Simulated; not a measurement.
# W₁₅S₃₂: geometry relaxation (part 1 of 3)

W₁₅S₃₂ (defect cell, 47 atoms in the cell), computed with DFT PBE, scalar-relativistic, plane waves, PAW, spin-polarised.

The structure derives from a Materials Project entry. It belongs to a series of runs on one base structure; here: W vacancy (site a), charge +0, atoms relaxed at the host's cell, started again with a moment of 2 μB.

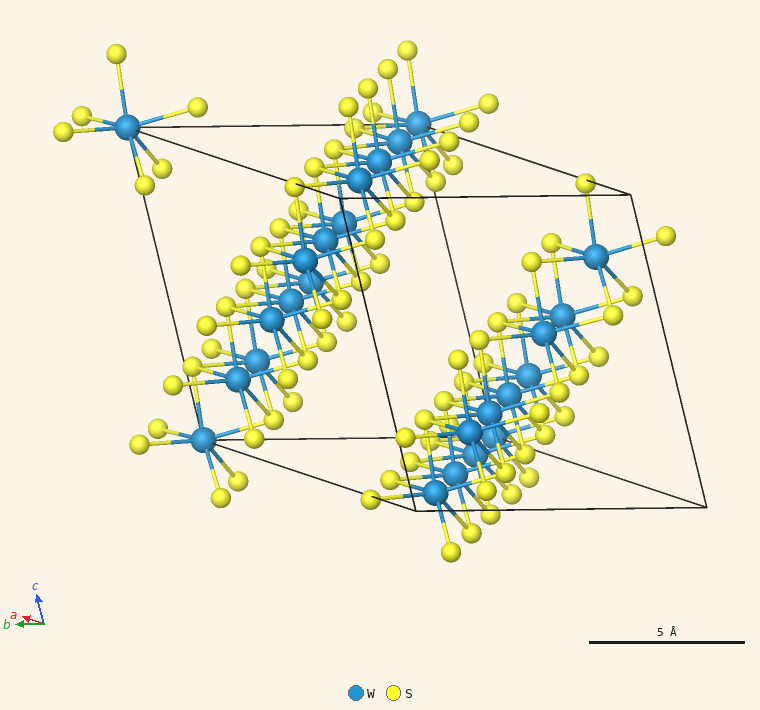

*The input geometry (ball-and-stick view of the cell of the calculation, seen at an oblique angle; bonded neighbours outside the cell are drawn too). An atom can appear more than once, as a periodic image.*

### The input
```yaml
crystal:
  lattice:
    - [0.0, 7.3617871071, -7.4744493696]
    - [6.375494652, -3.6808935536, -7.4744493696]
    - [-6.375494652, -3.6808935536, -7.4744493696]
  atoms:
    - { symbol: W, position: [0.2516199117, 1.0018552252, 0.744488646] }
    - { symbol: W, position: [0.4991258167, 0.7491258167, 0.7497359555] }
    - { symbol: W, position: [0.994488646, 0.5016199117, 0.5018552252] }
    - { symbol: W, position: [0.7518552252, 0.5016199117, 0.744488646] }
    - { symbol: W, position: [0.2516199117, 0.244488646, 0.5018552252] }
    - { symbol: W, position: [0.5009392198, 0.9985353962, 0.4985353962] }
    - { symbol: W, position: [0.9997359555, 0.7491258167, 0.2491258167] }
    - { symbol: W, position: [0.7485353962, 0.7509392198, 0.4985353962] }
    - { symbol: W, position: [0.2487519784, 0.4987519784, 0.2504343818] }
    - { symbol: W, position: [0.4991258167, 0.2497359555, 0.2491258167] }
    - { symbol: W, position: [0.994488646, 1.0018552252, 1.0016199117] }
    - { symbol: W, position: [0.7485353962, 0.9985353962, 0.2509392198] }
    - { symbol: W, position: [0.2487519784, 0.7504343818, 0.9987519784] }
    - { symbol: W, position: [0.5004343818, 0.4987519784, 0.9987519784] }
    - { symbol: W, position: [0.7518552252, 0.244488646, 1.0016199117] }
    - { symbol: S, position: [0.5953922466, 0.8453922466, 0.3453922466] }
    - { symbol: S, position: [0.844936666, 0.5981759485, 0.3446356248] }
    - { symbol: S, position: [0.095067106, 0.345067106, 0.3500949999] }
    - { symbol: S, position: [0.5946356248, 0.094936666, 0.0981759485] }
    - { symbol: S, position: [0.3481759485, 0.094936666, 0.3446356248] }
    - { symbol: S, position: [0.844936666, 0.8446356248, 0.0981759485] }
    - { symbol: S, position: [0.0961611529, 0.5957395413, 0.0957395413] }
    - { symbol: S, position: [0.6000949999, 0.345067106, 0.845067106] }
    - { symbol: S, position: [0.3457395413, 0.3461611529, 0.0957395413] }
    - { symbol: S, position: [0.842595344, 0.092595344, 0.8519442137], spin: 0.333 }
    - { symbol: S, position: [0.095067106, 0.8500949999, 0.845067106] }
    - { symbol: S, position: [0.5946356248, 0.5981759485, 0.594936666] }
    - { symbol: S, position: [0.3457395413, 0.5957395413, 0.8461611529] }
    - { symbol: S, position: [0.842595344, 0.3519442137, 0.592595344], spin: 0.333 }
    - { symbol: S, position: [0.1019442137, 0.092595344, 0.592595344], spin: 0.333 }
    - { symbol: S, position: [0.3481759485, 0.8446356248, 0.594936666] }
    - { symbol: S, position: [0.7366208192, 0.9866208192, 0.4866208192] }
    - { symbol: S, position: [0.9850760616, 0.7383244962, 0.4848143613] }
    - { symbol: S, position: [0.2335464232, 0.4835464232, 0.4885916693] }
    - { symbol: S, position: [0.7348143613, 0.2350760616, 0.2383244962] }
    - { symbol: S, position: [0.4883244962, 0.2350760616, 0.4848143613] }
    - { symbol: S, position: [0.9850760616, 0.9848143613, 0.2383244962] }
    - { symbol: S, position: [0.2363504946, 0.7359484956, 0.2359484956] }
    - { symbol: S, position: [0.7385916693, 0.4835464232, 0.9835464232] }
    - { symbol: S, position: [0.4859484956, 0.4863504946, 0.2359484956] }
    - { symbol: S, position: [0.9831423918, 0.2331423918, 0.9924534265], spin: 0.333 }
    - { symbol: S, position: [0.2335464232, 0.9885916693, 0.9835464232] }
    - { symbol: S, position: [0.7348143613, 0.7383244962, 0.7350760616] }
    - { symbol: S, position: [0.4859484956, 0.7359484956, 0.9863504946] }
    - { symbol: S, position: [0.9831423918, 0.4924534265, 0.7331423918], spin: 0.333 }
    - { symbol: S, position: [0.2424534265, 0.2331423918, 0.7331423918], spin: 0.333 }
    - { symbol: S, position: [0.4883244962, 0.9848143613, 0.7350760616] }
  host:
    lattice:
      - [1.593873663, 0.9202233884, 7.4744493696]
      - [-1.593873663, 0.9202233884, 7.4744493696]
      - [0.0, -1.8404467768, 7.4744493696]
    atoms:
      - { symbol: W, position: [0.0006774491, 0.0006774491, 0.0006774491] }
      - { symbol: S, position: [0.4040742703, 0.4040742703, 0.4040742703] }
      - { symbol: S, position: [0.2639482806, 0.2639482806, 0.2639482806] }
basis:
  ecutwfc: 420
  xc_grid: 2
kpoints:
  mp_grid: { grid: [2, 2, 2], shift: [0.0, 0.0, 0.0] }
hamiltonian:
  xc: pbe
scf:
  occupations: { method: gaussian, width: 0.01 }
output:
  forces: true
  stress: false
  eigenvalues: true
  populations: true
  charged_corrections:
    defect_position: [0.99932255, 0.24932255, 0.74932255]
    epsilon: [[11.5894, 0.0, 0.0], [0.0, 11.5894, 0.0], [0.0, 0.0, 3.2073]]
  write_density: true
  write_potential: true
  elf: true
  volumetric_format: npy
magnetization:
  spin_polarized: true
relax:
  adjacent_minimum: "off"
  f_tol: 0.025
  max_steps: 45
```

Hardware: 4 threads of Intel Xeon (Sapphire Rapids), 32 GiB of memory available, shared host.

Launch command:
```bash
dft run input.yaml --threads 4 --pin off --max-ram 10240MiB --backend cpu --events-out ev --progress --plain --runs-dir out
```

### Log
```
Engine: dft, x86_64-unknown-linux-gnu
Pseudopotentials: kind: paw
Pseudopotential: W, paw, valence charge 14, recommended cutoff 420 eV (normal), W.paw
Pseudopotential: S, paw, valence charge 6, recommended cutoff 420 eV (normal), S.paw
Functional definition: PBE
  parameter kappa = 0.804
  parameter beta = 0.06672455060314922
  exchange = pbe_x(kappa = kappa, mu = beta*pi^2/3)
  correlation = pbe_c(beta = beta)
Crystal: 47 atoms, lattice volume = 1052.441 Å³
Basis set: ecut = 420 eV, 20557 PW (Γ), exchange–correlation on 144×144×144 points (8 copies of the dense FFT grid, shifted against one another)
Bands: 249, of which v1, the nominal top of the filled ones, is band 201 counted from 1 (200 counted from 0)
Symmetry: 6 space group operations
Space group: R3m (ITA 160), of the structure as read, at distance tolerance 1.0e-4 Å
Magnetic group: BNS 160.65 (UNI 1295), of the structure as read, at distance tolerance 1.0e-4 Å
k-points: 4 of 8
Non-local potential: W, projectors of the file, l = 0: 3, l = 1: 2, l = 2: 2, l = 3: 1
Non-local potential: S, projectors of the file, l = 0: 2, l = 1: 2, l = 2: 2
PAW form: soft (Blöchl's): semilocal exchange-correlation on the pseudo side does not see the compensation charge
PAW one-centre angular grid: W, 590 points (default); XC on 64 Gauss nodes
PAW one-centre angular grid: S, 110 points (default); XC on 64 Gauss nodes
Initial density: superposition of atomic densities (chi_scale 0.1, normalization cell)
Starting moments: Σ|m| = 1.998 μB on 6 of 47 sites
Initial wavefunctions: pseudopotential atomic-orbital guess
Functional: x = pbe(κ = 0.804, μ = 0.2195149727645171), c = pbe(β = 0.06672455060314922)
SCF iter   1: F=—  HF=-184673.856763 eV  |F-HF|=—  |Δ(HF+E_count)|=         —  Δρ=2.16e-2 (↑2.11e-2 ↓2.16e-2)  dr2=2.16e1  dr2_m=5.01e-2  M=0.520 μB ∫|m|=0.790 μB  β_m=0.30  ethr=3.10e-3  ⟨swp⟩=7.5  Hψ=8369  notcnv=0  defer=130
Mixer restart at iter 1: flushing history
preconditioner: auto → Resta (q_TF=auto, 2.324 Å⁻¹)  ε∞=6.1  [insulator: Δε(μ)=0.016 eV  Ē_g=8.476 eV  σ=0.010 eV  W_gap=0.55  n_scr=214 (ndim 8)  ℏωp=19.2 eV  f_vac=0.165  D(μ)=62.72/eV (n_scr^D=636)  ε∞_Penn≈6.1]
spin=Collinear: Resta preconditioning applied to the charge; magnetization (m = ρ↑ − ρ↓) channel mixes plain (no charge-response kernel on spin).
SCF iter   2: F=—  HF=-184672.025216 eV  |F-HF|=—  |Δ(HF+E_count)|=    1.83e0  Δρ=1.44e-2 (↑1.39e-2 ↓1.44e-2)  dr2=9.18e0  dr2_m=4.44e-2  M=0.054 μB ∫|m|=0.631 μB  β_m=0.53  ethr=3.10e-3  ⟨swp⟩=2.9  Hψ=3237  notcnv=0  defer=324
SCF iter   3: F=—  HF=-184671.701120 eV  |F-HF|=—  |Δ(HF+E_count)|=   3.24e-1  Δρ=4.73e-3 (↑4.33e-3 ↓4.73e-3)  dr2=9.99e-1  dr2_m=5.05e-3  M=0.000 μB ∫|m|=0.291 μB  β_m=0.64  ethr=2.28e-3  ⟨swp⟩=2.0  Hψ=2944  notcnv=0  defer=324
SCF iter   4: F=—  HF=-184671.661883 eV  |F-HF|=—  |Δ(HF+E_count)|=   3.92e-2  Δρ=1.20e-3 (↑1.20e-3 ↓1.20e-3)  dr2=1.21e-1  dr2_m=5.17e-4  M=0.000 μB ∫|m|=0.125 μB  β_m=0.81  ethr=2.48e-4  ⟨swp⟩=3.0  Hψ=3127  notcnv=0  defer=331
SCF iter   5: F=—  HF=-184671.691300 eV  |F-HF|=—  |Δ(HF+E_count)|=         —  Δρ=9.08e-4 (↑9.08e-4 ↓8.43e-4)  dr2=1.01e-1  dr2_m=6.51e-5  M=0.000 μB ∫|m|=0.044 μB  β_m=0.81  ethr=3.00e-5  ⟨swp⟩=2.9  Hψ=2982  notcnv=0  defer=333
SCF iter   6: F=—  HF=-184671.707641 eV  |F-HF|=—  |Δ(HF+E_count)|=   1.63e-2  Δρ=9.47e-4 (↑9.38e-4 ↓9.47e-4)  dr2=1.26e-1  dr2_m=6.62e-6  M=0.000 μB ∫|m|=0.015 μB  β_m=0.62  ethr=2.52e-5  ⟨swp⟩=3.2  Hψ=2961  notcnv=0  defer=333
SCF iter   7: F=—  HF=-184671.694403 eV  |F-HF|=—  |Δ(HF+E_count)|=   1.32e-2  Δρ=2.43e-4 (↑2.39e-4 ↓2.43e-4)  dr2=7.80e-3  dr2_m=5.69e-6  M=0.000 μB ∫|m|=0.015 μB  β_m=0.81  ethr=2.52e-5  ⟨swp⟩=2.4  Hψ=2390  notcnv=0  defer=333
SCF iter   8: F=—  HF=-184671.695699 eV  |F-HF|=—  |Δ(HF+E_count)|=   1.30e-3  Δρ=6.20e-5 (↑5.97e-5 ↓6.20e-5)  dr2=4.69e-4  dr2_m=1.32e-7  M=0.000 μB ∫|m|=0.002 μB  β_m=0.91  ethr=1.94e-6  ⟨swp⟩=2.0  Hψ=2893  notcnv=0  defer=333
SCF iter   9: F=—  HF=-184671.695943 eV  |F-HF|=—  |Δ(HF+E_count)|=   2.44e-4  Δρ=5.90e-5 (↑5.83e-5 ↓5.90e-5)  dr2=5.04e-4  dr2_m=6.12e-8  M=0.000 μB ∫|m|=0.001 μB  β_m=0.91  ethr=1.17e-7  ⟨swp⟩=2.0  Hψ=2993  notcnv=0  defer=333
SCF iter  10: F=—  HF=-184671.695913 eV  |F-HF|=—  |Δ(HF+E_count)|=   2.95e-5  Δρ=1.33e-5 (↑1.20e-5 ↓1.33e-5)  dr2=1.65e-5  dr2_m=2.65e-8  M=0.000 μB ∫|m|=0.001 μB  β_m=0.91  ethr=1.17e-7  ⟨swp⟩=2.0  Hψ=2766  notcnv=0  defer=333
SCF iter  11: F=-184671.695922 eV  HF=-184671.695922 eV  |F-HF|=1.52e-7  |Δ(HF+E_count)|=   8.28e-6  Δρ=4.83e-6 (↑4.83e-6 ↓4.70e-6)  dr2=2.01e-6  dr2_m=4.12e-9  M=0.000 μB ∫|m|=0.000 μB  ethr=3.89e-9  ⟨swp⟩=18.0  Hψ=19401  notcnv=0
WARN: the starting moments were not kept: the SCF closed with an absolute magnetisation of 4.4e-4 μB, where they sum to 1.998 μB in size (6 sites). That is at most 0.1 of that sum. Measured as dr2_m measures the in/out step, that magnetisation stands 2.7e-9 eV from none, at or under the dr2_threshold of 1.6e-5 eV: it is no larger than a step whose dr2_m would equal this threshold. The system may hold no moment; this SCF shows only that its start led to no more than that. To try another start: raise the starting moments (crystal.atoms[].spin, magnetization.per_species, magnetization.initial_magnetization, or on a non-collinear deck that types none of these the spinor_matrix: blocks that start its atoms; where the total moment is fixed, keep their sum and leave initial_magnetization as it is; typed ones take the place of any that the run laid by itself, positive ones on a crystal's lanthanoids without a Hubbard term where scf.initial_density.shell_occupations: [] is typed) or, if the notice of its spin-set hold's release reads "site moments contracting" or "site moments show no strong build", lengthen the hold (scf.mixing.spin_hold: { on: { confirm: 4 } }). Each may lead to a state that holds a moment. A second SCF, from the converged charge density, with the starting moments and any scf.initial_density.shell_occupations laid on it anew, would have followed, and was not run: the deck does not ask for one (magnetization.retry_lost_moments is false, the default). To let it run, set magnetization.retry_lost_moments: true and run the deck again, where that key's refused combinations let it; where memory then withholds it, that run's warning says so.
SCF 1 converged in 11 iterations: F = -184671.695922 eV  dr2 = 2.01e-6
  greatest PAW one-centre occupation: 1.000 electrons in one spin orbital (limit 2), on the W atom at site 14 (counted from 0), in its partial waves of l = 0
relax step   1: F+E_penalty+E_count = -184671.69592158 eV  Δ(F+E_penalty+E_count) = +0.000e0 eV  max|allowed force component| = 1.043e-2 eV/Å  Δτ_max = 0.0000 Å  (11 SCF iters, dr2 threshold 1.56e-5 eV, accepted)
Initial density: handed on by an earlier stage of this run
Starting moments: Σ|m| = 1.998 μB on 6 of 47 sites; this step starts from the density that it was given
Initial wavefunctions: those handed on with the density
iter 1 solved again at ethr=4.98e-10 eV; its pass at ethr=3.10e-3 eV (dr2=2.00e-6 eV) is discarded
SCF iter   1: F=—  HF=-184671.695922 eV  |F-HF|=—  |Δ(HF+E_count)|=         —  Δρ=4.83e-6 (↑4.83e-6 ↓4.67e-6)  dr2=2.00e-6  dr2_m=4.48e-9  M=0.000 μB ∫|m|=0.000 μB  β_m=0.65  ethr=4.98e-10  ⟨swp⟩=1.0  Hψ=4656  notcnv=0
preconditioner: auto → Resta (q_TF=auto, 2.324 Å⁻¹)  ε∞=6.6  [insulator: Δε(μ)=0.345 eV  Ē_g=8.131 eV  σ=0.010 eV  W_gap=1.00  n_scr=214 (ndim 8)  ℏωp=19.2 eV  f_vac=0.186  D(μ)=0.00/eV (n_scr^D=0)  ε∞_Penn≈6.6]
spin=Collinear: Resta preconditioning applied to the charge; magnetization (m = ρ↑ − ρ↓) channel mixes plain (no charge-response kernel on spin).
SCF iter   2: F=—  HF=-184671.695922 eV  |F-HF|=—  |Δ(HF+E_count)|=   5.83e-7  Δρ=3.15e-6 (↑2.96e-6 ↓3.15e-6)  dr2=1.09e-6  dr2_m=1.73e-9  M=0.000 μB ∫|m|=0.000 μB  β_m=0.44  ethr=4.98e-10  ⟨swp⟩=2.0  Hψ=2848  notcnv=0
SCF iter   3: F=—  HF=-184671.695922 eV  |F-HF|=—  |Δ(HF+E_count)|=   4.21e-8  Δρ=1.80e-6 (↑1.74e-6 ↓1.80e-6)  dr2=2.43e-7  dr2_m=1.27e-9  M=0.000 μB ∫|m|=0.000 μB  β_m=0.69  ethr=2.70e-10  ⟨swp⟩=2.0  Hψ=2530  notcnv=0
SCF iter   4: F=-184671.695923 eV  HF=-184671.695923 eV  |F-HF|=6.40e-9  |Δ(HF+E_count)|=   3.50e-7  Δρ=8.47e-7 (↑8.47e-7 ↓7.64e-7)  dr2=7.50e-8  dr2_m=9.62e-11  M=0.000 μB ∫|m|=0.000 μB  ethr=2.49e-11  ⟨swp⟩=7.6  Hψ=13890  notcnv=0
the starting moments were not kept: the SCF closed with an absolute magnetisation of 7.6e-5 μB, where they sum to 1.998 μB in size (6 sites). That is at most 0.1 of that sum. Measured as dr2_m measures the in/out step, that magnetisation stands 8.3e-11 eV from none, at or under the dr2_threshold of 1.0e-7 eV: it is no larger than a step whose dr2_m would equal this threshold.
SCF 2 converged in 4 iterations: F = -184671.695923 eV  dr2 = 7.50e-8
relax step   2: F+E_penalty+E_count = -184671.69592270 eV  Δ(F+E_penalty+E_count) = -1.117e-6 eV  max|allowed force component| = 1.051e-2 eV/Å  Δτ_max = 0.0000 Å  (4 SCF iters, accepted)
```

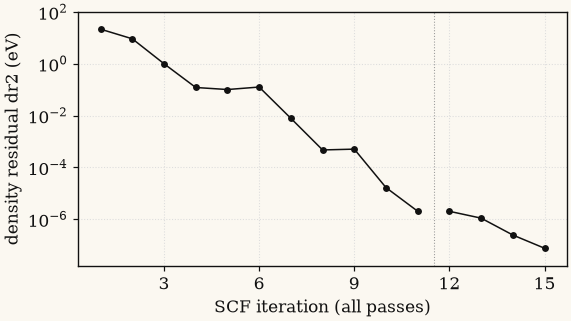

*Convergence of the self-consistent field: density residual dr2 against the SCF iteration. The dotted lines part the SCF passes of the relaxation: geometry steps, rejected trials and re-solves on a re-selected basis.*

The passes take 11 and 4 iterations.

```
SCF converged after 4 iterations
Magnetization: 0.0000 μB (201.0000 up, 201.0000 down)
Absolute magnetization: 0.0001 μB (∫|ρ↑−ρ↓|, with the PAW one-centre terms)
Spin contamination: 0.0000 ħ² per cell (⟨S²⟩ above its minimum at these occupations)
Per-site moments (μB) at R_I (Å): [(3.0887310763723504e-6, 0.9799907224854356), (-7.048979964287027e-7, 0.9945938488827055), (3.088731076542136e-6, 0.9799907224854356), (3.088731076543338e-6, 0.9799907224854345), (3.088731076541545e-6, 0.9799907224854354), (-9.479006347369327e-7, 0.9959440759753795), (-7.048979964602915e-7, 0.9945938488827074), (-9.479006345272652e-7, 0.9959440759753793), (-3.2567993079193165e-7, 0.9998578003053162), (-7.048979966427521e-7, 0.994593848882706), (3.0887310763722407e-6, 0.9799907224854378), (-9.479006346352526e-7, 0.9959440759753789), (-3.2567993078373836e-7, 0.9998578003053166), (-3.2567993086007117e-7, 0.9998578003053157), (3.088731076437961e-6, 0.9799907224854348), (1.0186892123394751e-8, 0.9959440759753789), (-1.3276338384306044e-7, 0.9945938488827074), (-8.370487089075283e-7, 1.0010074155965802), (-1.327633839773592e-7, 0.9945938488827066), (-1.327633840036409e-7, 0.994593848882706), (-1.3276338391862652e-7, 0.9945938488827074), (8.082209599624608e-8, 0.998049419427875), (-8.370487088535452e-7, 1.0010074155965791), (8.082209595723506e-8, 0.9980494194278754), (8.215008531502236e-8, 0.980059659979757), (-8.370487088654624e-7, 1.0010074155965794), (-1.3276338384810944e-7, 0.9945938488827055), (8.082209595151191e-8, 0.9980494194278754), (8.215008545867223e-8, 0.9800596599797583), (8.215008535606528e-8, 0.9800596599797581), (-1.3276338394340946e-7, 0.9945938488827055), (6.438096602077278e-8, 0.9959828433874479), (-1.7221224915842355e-7, 0.9946500098999852), (-6.883379480716482e-7, 1.0011209992989618), (-1.722122491944714e-7, 0.9946500098999863), (-1.7221224912965754e-7, 0.9946500098999861), (-1.722122491481548e-7, 0.9946500098999861), (7.592507151645301e-8, 0.997828943444409), (-6.883379480525771e-7, 1.001120999298962), (7.592507162962401e-8, 0.9978289434444098), (-3.5178729140916507e-6, 0.9799907224854348), (-6.88337948224427e-7, 1.0011209992989614), (-1.7221224912880836e-7, 0.9946500098999866), (7.592507157355679e-8, 0.9978289434444095), (-3.5178729139851685e-6, 0.9799907224854345), (-3.5178729140750734e-6, 0.9799907224854354), (-1.72212249142716e-7, 0.9946500098999871)]
Free energy (F): -184671.695923 eV
Harris-Foulkes:  -184671.695923 eV  (|F-HF|=6.40e-9)
Internal energy: -184671.695923 eV  (E = F + TS)
E sigma→0 (E₀):  -184671.695923 eV
Fermi energy:    7.792076 eV
--- Per-component energies (eV) ---
  E_band       = -4188.414871
  E_kinetic    = 10180.781189
  E_local      = -41966.112236  (includes V_loc(G=0)·N_el)
  E_nonlocal   = 917.015082
  E_hartree    = 17548.354345
  E_xc         = -7113.800152
  E_vxc        = -6382.642052  (∫ρ·V_xc dr)
  E_paw        = -147645.705488  (= ΣΔE_a)
  E_vpaw       = -2034.187310  (= ΣTr[D̂ρ^β])
  E_aug_tail   = -0.000889  (compensation charges beyond the density's cutoff)
  E_ewald      = -16592.227774
  E_smearing   = -0.000000  (= −TS)
  E_closure    = 0.000000  (closes the sum)
  Σ components = -184671.695923   (vs F -184671.695923, Δ=0.00e0)
```

The PBE relaxation behind this (47 atoms in its input) needed 97 s (wall time) on 4 threads of Intel Xeon Platinum 8488C (Sapphire Rapids). The machine was shared, and the program was a development build.
